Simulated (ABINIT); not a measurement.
# The crystal structure of SrCl₂

SrCl₂ (space group Fm3̄m, No. 225); a = 6.799 Å. The picture shows the structure after relaxing cell and atoms with LDA in ABINIT.

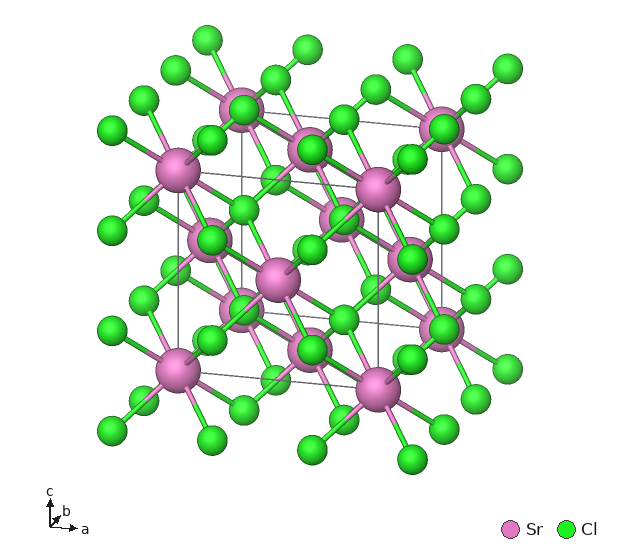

The frame is the conventional cell. Atoms beyond the cell are drawn where they complete the neighbours of those inside.

## Exercises

1. How many Cl atoms surround each Sr, and how are they arranged?
2. And seen from Cl: to which atoms is it bound?
3. Which formula do these two numbers give?

## Answers

1. Eight Cl, at the corners of a regular cube, 2.94 Å away.
2. To four Sr.
3. Each Sr has 8 bonds to Cl and each Cl has 4 to Sr, so there are 8/4 = 2 Cl for each Sr: SrCl₂.

Cost of the run (ABINIT, relax cell and atoms, LDA, SrCl2, 3 atoms, k-mesh 4×4×4, cutoff 544.2 eV): 15 s of wall time on 8 MPI ranks of Arm Neoverse V1, shared host.
